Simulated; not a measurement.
# Neighbours in Y₂V₂O₇, shell by shell

Y₂V₂O₇, cubic, space group Fd3̄m (No. 227), a = 9.945 Å. Cell and atoms were relaxed with PBEsol.

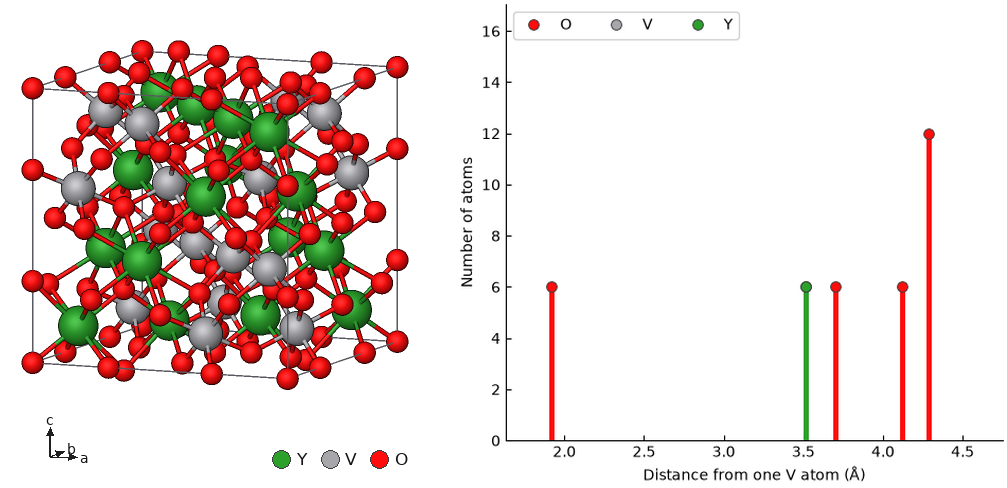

Counting outward from one V, the atoms come in shells: 6 O at 1.92 Å, 6 V at 3.52 Å, 6 Y at 3.52 Å and 6 O at 3.70 Å. A pair distribution function has its peaks at these distances, each broadened by the atoms' motion. The nearest other V atoms lie 3.52 Å away, 1.83 times as far as the first shell.

| distance (Å) | element | atoms |
| --- | --- | --- |
| 1.920 | O | 6 |
| 3.516 | V | 6 |
| 3.516 | Y | 6 |
| 3.702 | O | 6 |
| 4.123 | O | 6 |
| 4.289 | O | 12 |

The structure is taken as given: this run doesn't tell whether it is the form that the compound takes at room conditions.

Measured cost: 5.7 min on 4 threads of Arm Neoverse N1, shared host (cell relaxation, PBEsol, spin-polarised, Y2V2O7, 22 atoms, k-mesh 7×7×7, cutoff 420 eV).
